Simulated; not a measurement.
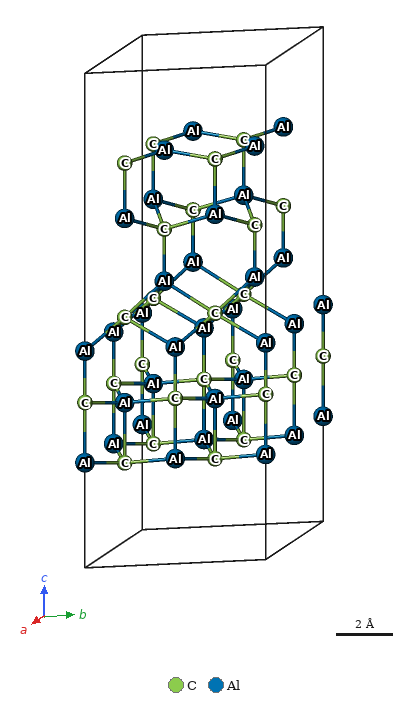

Figure 1. The structure as given in the input (ball-and-stick view of the 2 × 2 repeat of the cell, with the vacuum cut short, seen slightly off an axis). Near neighbours in the crystal (not all of them lie inside the picture): C has 4 Al at 1.92 to 2.22 Å; Al has 4 C at 1.90 to 2.22 Å; C has 5 Al at 1.90 to 2.22 Å; C has 6 Al at 2.15 to 2.19 Å; Al has 3 C at 1.93 Å.

## Single-point calculation of Al6C5

- system: Al6C5 (slab, 11 atoms in the cell)
- method: DFT PBE, scalar-relativistic, plane waves, PAW, no spin polarisation

The structure derives from an entry of the Crystallography Open Database. It belongs to a series of runs on one base structure; here: clean surface. Figures and captions count atoms from 1; the log counts them from 0 in places.

## The input
```yaml
crystal:
  lattice:
    - [3.32900062, 0.0, 0.0]
    - [-1.66450031, 2.88299911, 0.0]
    - [0.0, 0.0, 27.8413246103]
  atoms:
    - { symbol: C, position: [0.6666666669, 0.3333333331, 0.3053015659] }
    - { symbol: Al, position: [0.0, 0.0, 0.3157692254] }
    - { symbol: Al, position: [0.6666666669, 0.3333333331, 0.3851548457] }
    - { symbol: C, position: [0.0, 0.0, 0.3956225053] }
    - { symbol: Al, position: [0.0, 0.0, 0.4638118166] }
    - { symbol: C, position: [0.6666666669, 0.3333333331, 0.4982742591] }
    - { symbol: Al, position: [0.3333333331, 0.6666666662, 0.5360974348] }
    - { symbol: C, position: [0.3333333331, 0.6666666662, 0.6052223591] }
    - { symbol: Al, position: [0.6666666669, 0.3333333331, 0.6296520433] }
    - { symbol: Al, position: [0.3333333331, 0.6666666662, 0.7099389914] }
    - { symbol: C, position: [0.6666666669, 0.3333333331, 0.7029393606] }
basis:
  ecutwfc: 420.0
  fft_grid_basis: typed
kpoints:
  mp_grid: { grid: [30, 30, 1] }
hamiltonian:
  xc: pbe
  pseudopotentials: { kind: paw }
scf:
  occupations: { method: gaussian, width: 0.1 }
output:
  forces: true
  eigenvalues: true
  band_densities:
    - { e_range: [-2.0, -1.0] }
    - { e_range: [-1.0, -0.5] }
    - { e_range: [-0.5, -0.25] }
    - { e_range: [-0.25, 0.0] }
    - { e_range: [0.0, 0.25] }
    - { e_range: [0.25, 0.5] }
    - { e_range: [0.5, 1.0] }
    - { e_range: [1.0, 1.5] }
  band_residual_tolerance: 1.0e-05
  write_potential: true
  elf: true
  write_density: true
  volumetric_format: npy
efield:
  axis: 3
  dipole_correction: true
  ramp_width: 0.04
checkpoint:
  read: start.run
  write: ck
  compress: false
  write_wavefunctions: false
  write_every: 100000
```

Hardware: 1 thread of Arm Neoverse N1, 98 GiB of memory available, shared host.

Command:
```bash
dft run input.yaml --threads 1 --pin off --max-ram 2211MiB --backend cpu --events-out ev --progress --plain --runs-dir out
```

## What the program printed
```
Engine: dft, aarch64-unknown-linux-gnu
Pseudopotentials: kind: paw
Pseudopotential: C, paw, valence charge 4, recommended cutoff 420 eV (normal), C.paw
Pseudopotential: Al, paw, valence charge 3, recommended cutoff 420 eV (normal), Al.paw
Functional definition: PBE
  parameter kappa = 0.804
  parameter beta = 0.06672455060314922
  exchange = pbe_x(kappa = kappa, mu = beta*pi^2/3)
  correlation = pbe_c(beta = beta)
Crystal: 11 atoms, lattice volume = 267.207 Å³
Basis set: ecut = 420 eV, 5277 PW (Γ), exchange–correlation on 48×48×384 points (8 copies of the dense FFT grid, shifted against one another)
Bands: 30, of which v1, the nominal top of the filled ones, is band 19 counted from 1 (18 counted from 0)
Symmetry: 6 space group operations
Space group: P3m1 (ITA 156), of the structure as read, at distance tolerance 6.4e-5 Å
k-points: 91 of 900 (time reversal used)
Non-local potential: C, projectors of the file, l = 0: 2, l = 1: 2, l = 2: 1
Non-local potential: Al, projectors of the file, l = 0: 2, l = 1: 2, l = 2: 1
PAW form: soft (Blöchl's): semilocal exchange-correlation on the pseudo side does not see the compensation charge
PAW one-centre angular grid: C, 110 points (default); XC on 64 Gauss nodes
PAW one-centre angular grid: Al, 110 points (default); XC on 64 Gauss nodes
Initial density: read from a saved state, or passed on in memory by an earlier SCF of this step, an earlier step, the calling program or the single point that the run made first
Stability of the state it starts from, as read at its close in the unpolarized treatment: not read negative (Ritz values of 1 − χ₀K, real part plus size of imaginary part, from 1.2 to 1.7, by its mixing steps under the symmetry group of the SCF that read it)
Initial wavefunctions: pseudopotential atomic-orbital guess
Functional: x = pbe(κ = 0.804, μ = 0.2195149727645171), c = pbe(β = 0.06672455060314922)
iter 1 solved again at ethr=4.76e-6 eV; its pass at ethr=3.10e-3 eV (dr2=1.81e-3 eV) is discarded
SCF iter   1: F=—  HF=-4476.506927 eV  |F-HF|=—  |Δ(HF+E_count)|=         —  Δρ=2.70e-4  dr2=2.03e-3  ethr=4.76e-6  p=0.067 e·Å  D=4.52e-2 V/Å  ΔV_dip=-1.26 eV  dr2_dipole=1.16e-3  V_vac-E_F(+/−)=4.81/6.07 eV  ⟨swp⟩=3.4  Hψ=24580  notcnv=0  defer=4
efield: sawtooth ramp at fractional position 0.9800 (handed on by an earlier solve), width 0.0400; the density the first Hamiltonian is built on has a dipole p = 0.067 e·Å; the dipole correction subtracts the counter field D = 4.52e-2 V/Å, which shifts the + side's vacuum level by -1.26 eV against the − side's; the planar-averaged density in the ramp window peaks in size at 2.1e-7 e/Å³
preconditioner: auto → LDOS  [metal: Δε(μ)=0.005 eV  Ē_g=9.620 eV  σ=0.100 eV  W_gap=0.03  n_scr=16 (ndim 8)  ℏωp=14.0 eV  f_vac=0.459  D(μ)=7.48/eV (n_scr^D=48)  β→1.0]
SCF iter   2: F=—  HF=-4476.506873 eV  |F-HF|=—  |Δ(HF+E_count)|=   5.32e-5  Δρ=1.55e-4  dr2=2.22e-4  ethr=4.76e-6  p=0.067 e·Å  D=4.55e-2 V/Å  ΔV_dip=-1.27 eV  dr2_dipole=6.83e-5  V_vac-E_F(+/−)=4.80/6.07 eV  ⟨swp⟩=1.1  Hψ=2747  notcnv=0  defer=1
SCF iter   3: F=—  HF=-4476.506878 eV  |F-HF|=—  |Δ(HF+E_count)|=   4.60e-6  Δρ=5.86e-5  dr2=8.54e-5  ethr=5.83e-7  p=0.067 e·Å  D=4.55e-2 V/Å  ΔV_dip=-1.27 eV  dr2_dipole=3.43e-5  V_vac-E_F(+/−)=4.81/6.07 eV  ⟨swp⟩=1.0  Hψ=2744  notcnv=0  defer=1
SCF iter   4: F=—  HF=-4476.506712 eV  |F-HF|=—  |Δ(HF+E_count)|=   1.66e-4  Δρ=3.75e-5  dr2=2.36e-5  ethr=2.25e-7  p=0.067 e·Å  D=4.55e-2 V/Å  ΔV_dip=-1.27 eV  dr2_dipole=5.95e-6  V_vac-E_F(+/−)=4.81/6.07 eV  ⟨swp⟩=1.0  Hψ=2747  notcnv=0  defer=1
SCF iter   5: F=—  HF=-4476.506712 eV  |F-HF|=—  |Δ(HF+E_count)|=   5.32e-7  Δρ=2.01e-5  dr2=4.69e-6  ethr=6.21e-8  p=0.067 e·Å  D=4.55e-2 V/Å  ΔV_dip=-1.27 eV  dr2_dipole=5.64e-7  V_vac-E_F(+/−)=4.81/6.07 eV  ⟨swp⟩=1.1  Hψ=2737  notcnv=0  defer=1
SCF iter   6: F=—  HF=-4476.506712 eV  |F-HF|=—  |Δ(HF+E_count)|=   3.68e-9  Δρ=1.10e-5  dr2=6.55e-7  ethr=1.23e-8  p=0.067 e·Å  D=4.54e-2 V/Å  ΔV_dip=-1.26 eV  dr2_dipole=1.17e-7  V_vac-E_F(+/−)=4.81/6.07 eV  ⟨swp⟩=2.0  Hψ=3002  notcnv=0  defer=1
SCF iter   7: F=—  HF=-4476.506712 eV  |F-HF|=—  |Δ(HF+E_count)|=   3.18e-7  Δρ=7.03e-6  dr2=3.50e-7  ethr=1.72e-9  p=0.067 e·Å  D=4.54e-2 V/Å  ΔV_dip=-1.26 eV  dr2_dipole=1.73e-7  V_vac-E_F(+/−)=4.81/6.07 eV  ⟨swp⟩=2.3  Hψ=3535  notcnv=0  defer=1
SCF iter   8: F=-4476.506712 eV  HF=-4476.506712 eV  |F-HF|=1.80e-8  |Δ(HF+E_count)|=   1.32e-7  Δρ=2.50e-6  dr2=5.30e-8  ethr=2.63e-10  p=0.067 e·Å  D=4.54e-2 V/Å  ΔV_dip=-1.26 eV  dr2_dipole=7.02e-9  V_vac-E_F(+/−)=4.81/6.07 eV  ⟨swp⟩=25.6  Hψ=30593  notcnv=0
SCF 1 converged in 8 iterations: F = -4476.506712 eV  dr2 = 5.30e-8
  greatest PAW one-centre occupation: 0.674 electrons in one spin orbital (limit 2), on the C atom at site 0 (counted from 0), in its partial waves of l = 0
WARN: The output density's exchange-correlation potential varies sharply where the density is thin. Do not read a vacuum level from v_tot or v_xc, or from such a field of the output density. On a cell that repeats whose density bears no net charge and no dipole along the vacuum's axis use v_es (v_loc + v_h of the components); under efield.dipole_correction with no amplitude use v_es + v_field, which holds any external_charges[].barrier, or the levels of the report's work_function block, which leave it out; under a non-zero efield.amplitude the vacuum is tilted and has no level; on a cell that repeats and bears such a dipole with no correction it is tilted too, and efield.dipole_correction with no amplitude gives each side of its ramp a level where efield: is served; in a cell that repeats whose density bears a net charge (total_charge, or a fill off its count) it is curved and has none; of a slab under crystal.periodic whose density bears no net charge use v_es, which has a level on each side, short of where the two are joined; of another it falls or rises all the way out and has none; of a slab beside external_charges read slab_vacuum_level instead, which it has where they leave it neutral. The grid or the basis barely resolves most such structure, and the values can differ between equally converged runs; as a rule a tighter scf.convergence.dr2_threshold does not remove it. Where the density itself ripples (under the LDA too) a higher basis.ecutwfc lessens it. The files hold the spikes' plane waves up to the density's cutoff. Files: v_tot_of_output_density and the like, and their columns of v_z.tsv (output.write_potential); v_xc_of_output_density and the like, and their columns of v_comp_z.tsv (output.write_potential_components). Measured: with its Gaussian average of σ = 0.25 Å subtracted twice, the exchange-correlation potential is over 0.1 eV at 17 of the grid points where the equally averaged density (valence and model cores) is under 1e-3 e/Å³, and 0.181 eV at the most among them, at an averaged density of 6.2e-8 e/Å³. The input density's (outcome.potential() and, of a run that writes arrays, v_tot and v_xc) is over 0.1 eV, so measured, at 82 points of its own thin density, 0.175 eV at the most. See output.write_potential in the manual, Limitations
SCF converged after 8 iterations
Free energy (F): -4476.506712 eV
Harris-Foulkes:  -4476.506712 eV  (|F-HF|=1.80e-8)
Internal energy: -4476.469301 eV  (E = F + TS)
E sigma→0 (E₀):  -4476.488007 eV
Entropy (-TS):   -0.037411 eV (-3.401 meV/atom)
Fermi energy:    0.676836 eV
Dipole field:    D = 0.045315 V/Å  (p = 0.066916 e·Å, saw-weighted, corrected)
Work function:   Φ+ = 4.8073 eV   Φ− = 6.0689 eV
Levels:          The Fermi level and band energies are counted from a zero that moves with the ramp; work functions are not
--- Per-component energies (eV) ---
  E_band       = -151.650607
  E_kinetic    = 587.950312
  E_local      = -17255.397916  (includes V_loc(G=0)·N_el)
  E_nonlocal   = 196.471860
  E_hartree    = 8423.891425
  E_xc         = -481.105508
  E_vxc        = -474.386076  (∫ρ·V_xc dr)
  E_paw        = -3299.662923  (= ΣΔE_a)
  E_vpaw       = -53.873172  (= ΣTr[D̂ρ^β])
  E_aug_tail   = 0.000020  (compensation charges beyond the density's cutoff)
  E_efield     = 0.001516  (sawtooth field / dipole correction)
  E_vefield    = -0.187113  (∫n·V_field dr)
  E_ewald      = 7351.381912
  E_smearing   = -0.037411  (= −TS)
  E_closure    = -0.000000  (closes the sum)
  Σ components = -4476.506712   (vs F -4476.506712, Δ=0.00e0)
--- Forces (eV/Å), atoms counted from 1 ---
  atom   1  C      0.00000000     0.00000000     1.11374096
  atom   2  Al     0.00000000     0.00000000    -1.08828632
  atom   3  Al     0.00000000     0.00000000    -0.51484160
  atom   4  C      0.00000000     0.00000000    -0.35552061
  atom   5  Al     0.00000000     0.00000000     0.84269918
  atom   6  C     -0.00000000     0.00000000     0.00196461
  atom   7  Al     0.00000000     0.00000000    -0.01285010
  atom   8  C     -0.00000000     0.00000000     0.01869606
  atom   9  Al     0.00000000     0.00000000     0.00819368
  atom  10  Al     0.00000000     0.00000000    -0.00854227
  atom  11  C      0.00000000     0.00000000    -0.00521221
  max |Σ_I F_I| component: 4.14e-5 eV/Å
--- Band table (eV; the first three rows and the last of 91) ---
  k-point 0: bands = ["-12.7312", "-11.8745", "-11.0146", "-9.8919", "-9.5769", "-5.3756", "-3.8335", "-2.3134", "-0.4522", "-0.3820", "-0.3820", "-0.0449", "-0.0449", "0.4581", "0.8625", "0.8625", "1.0270", "1.0270", "1.3917", "1.3917", "3.9690", "4.3588", "5.2952", "5.8602", "6.2892", "6.6201", "6.6811", "6.6811", "6.8661", "7.2382"]
  k-point 1: bands = ["-12.7153", "-11.8595", "-10.9998", "-9.8792", "-9.5648", "-5.3608", "-3.8214", "-2.3068", "-0.4960", "-0.4721", "-0.4092", "-0.0939", "-0.0606", "0.4510", "0.8021", "0.8436", "0.9870", "1.0191", "1.3268", "1.3824", "4.0186", "4.4068", "5.3390", "5.8837", "6.3005", "6.5137", "6.7273", "6.7319", "6.9231", "7.2788"]
  k-point 2: bands = ["-12.6678", "-11.8148", "-10.9556", "-9.8413", "-9.5286", "-5.3166", "-3.7858", "-2.2887", "-0.7571", "-0.6207", "-0.4866", "-0.1919", "-0.1072", "0.3980", "0.6361", "0.7893", "0.8870", "0.9954", "1.1537", "1.3545", "4.1343", "4.5421", "5.4572", "5.9504", "6.2785", "6.3454", "6.8137", "6.8810", "7.0750", "7.3819"]
  k-point 90: bands = ["-9.6315", "-9.5413", "-8.4732", "-8.4039", "-8.2195", "-5.4138", "-5.3944", "-4.1995", "-3.8976", "-3.7101", "-3.3285", "-3.1487", "-2.9788", "-1.8851", "-1.7087", "-1.3759", "-1.1029", "-0.7706", "0.2164", "0.6948", "3.7088", "3.8497", "5.3365", "5.8738", "6.4105", "6.8017", "7.3743", "7.6651", "7.8187", "8.4359"]
--- Band densities, each state counted as filled ---
  window                                       electrons  max residual (eV)  cut levels
  e_range: [-2, -1]                             5.275556             3.3e-9           0
  e_range: [-1, -0.5]                           2.251111             3.1e-9           0
  e_range: [-0.5, -0.25]                        2.511111             3.4e-9           0
  e_range: [-0.25, 0]                           1.822222             6.2e-9           0
  e_range: [0, 0.25]                            1.435556             4.1e-6           0
  e_range: [0.25, 0.5]                          0.351111             3.5e-6           0
  e_range: [0.5, 1]                             0.191111             3.0e-6           0
  e_range: [1, 1.5]                             0.000000                  -           0
```

## File band_densities.tsv
```
# window	n_electrons	max_residual_ev	n_cut_levels
# fermi_ev = 0.676836
# range_zeros_ev = 0.676836
# range_zeros_ev: from where a range's energies are measured, in spin up and in spin down where the run solves two channels
e_range_-2_-1	5.275556	3.280e-9	0
e_range_-1_-0.5	2.251111	3.115e-9	0
e_range_-0.5_-0.25	2.511111	3.429e-9	0
e_range_-0.25_0	1.822222	6.209e-9	0
e_range_0_0.25	1.435556	4.129e-6	0
e_range_0.25_0.5	0.351111	3.496e-6	0
e_range_0.5_1	0.191111	3.030e-6	0
e_range_1_1.5	0.000000	-	0
```

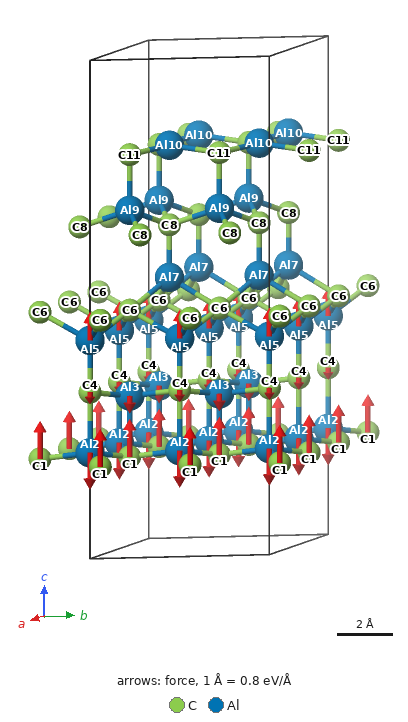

Figure 2. Forces on the atoms as red arrows (ball-and-stick view of the 2 × 2 repeat of the cell, with the vacuum cut short, seen slightly off an axis; bonded neighbours outside the cell are drawn too; atoms are numbered from 1 in the order of the input); the smallest are left out. The largest act on C1 (1.11 eV/Å); Al2 (1.09 eV/Å); Al5 (0.84 eV/Å); Al3 (0.51 eV/Å), among others. The geometry is not a stationary point of this energy.

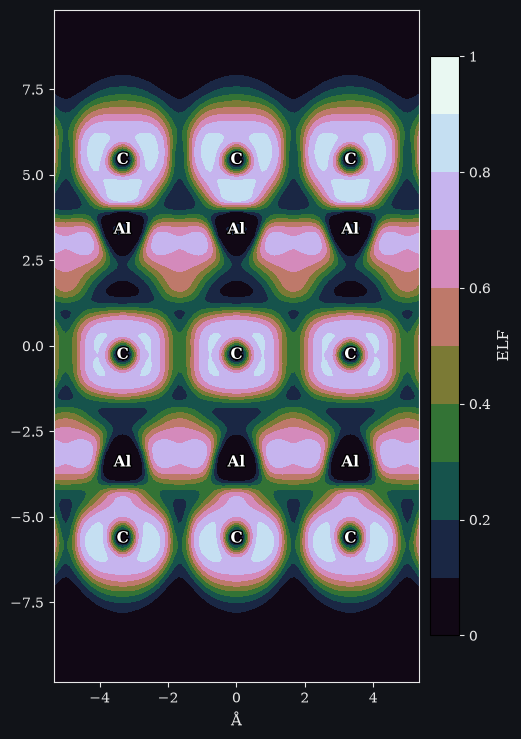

Figure 3. Electron localisation function on the (11̄0) plane of the calculation cell, a cut from vacuum to vacuum. Al–C (2.04 Å): the ELF peaks at about 0.90 between the atoms (a shared but strongly polarised pair). The fields are those of the smooth PAW valence density.

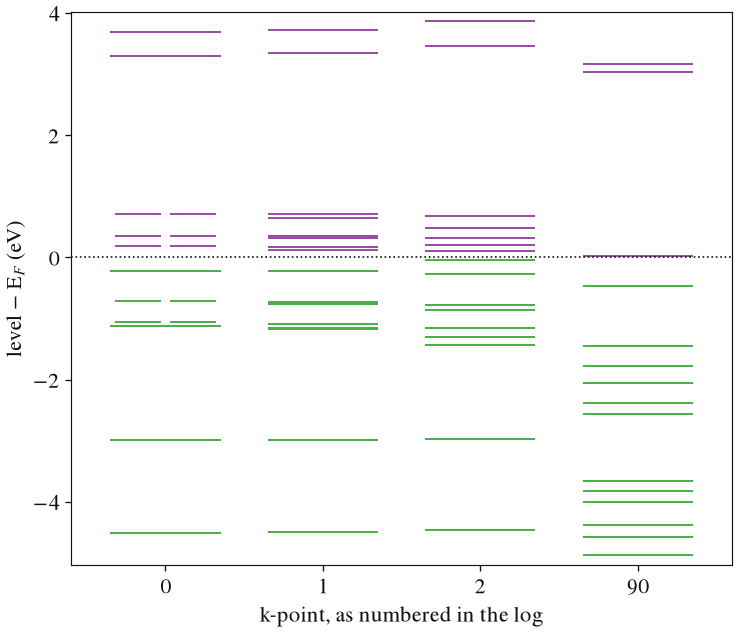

Figure 4. Kohn–Sham levels near the Fermi level (dotted) at the few k-points that the log prints; levels within 0.02 eV of each other stand side by side. The system is metallic on the full mesh.

## Results in brief

| quantity | value |
| --- | --- |
| outcome | converged |
| electrons treated | 38 |
| free energy | −4476.5067 eV |
| work function, top face | 4.81 eV |
| work function, bottom face | 6.07 eV |
| Fermi energy | 0.677 eV |
| gap on the k-point mesh | none (metallic) |
| work function (upper face) | 4.81 eV |
| largest force (length of the vector) | 1.114 eV/Å |
| wall time | 3.2 min |
| peak memory | 0.79 GiB |

Notes on the run: the exchange-correlation potential is rough where the density is thin.
